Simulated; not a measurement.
# MnS: crystal structure

MnS (space group P6₃mc, No. 186); a = 3.875 Å and c = 6.212 Å. This is the relaxed structure, by PBE with D3(BJ) dispersion.

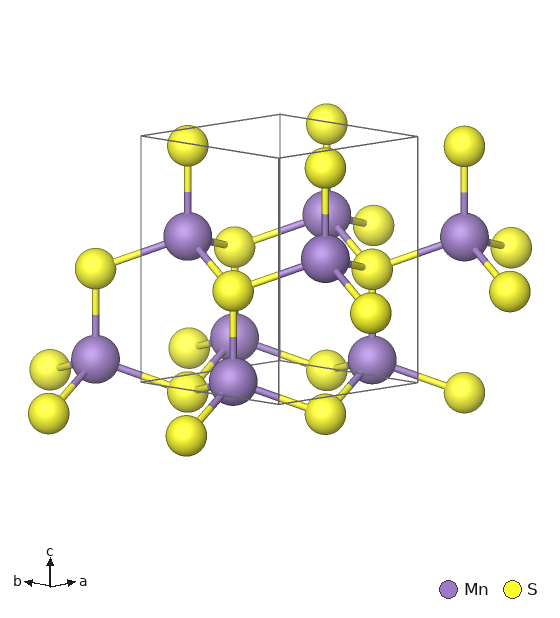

Thin lines mark the conventional cell. Atoms beyond the cell are drawn where they complete the neighbours of those inside.

## Read from the plot

1. How many S atoms surround each Mn, and how are they arranged?
2. And seen from S: to which atoms is it bound?
3. Which formula do these two numbers give?

## Answers

1. Four S, at the corners of a tetrahedron, 2.29–2.38 Å away.
2. To four Mn.
3. Each Mn has 4 bonds to S and each S has 4 to Mn, so there is 4/4 = 1 S for each Mn: MnS.

Measured cost: 65 s on 4 threads of Intel Xeon at 2.70GHz, shared host (cell relaxation, PBE+D3(BJ), spin-polarised, MnS, 4 atoms, k-mesh 9×9×4, cutoff 420 eV).
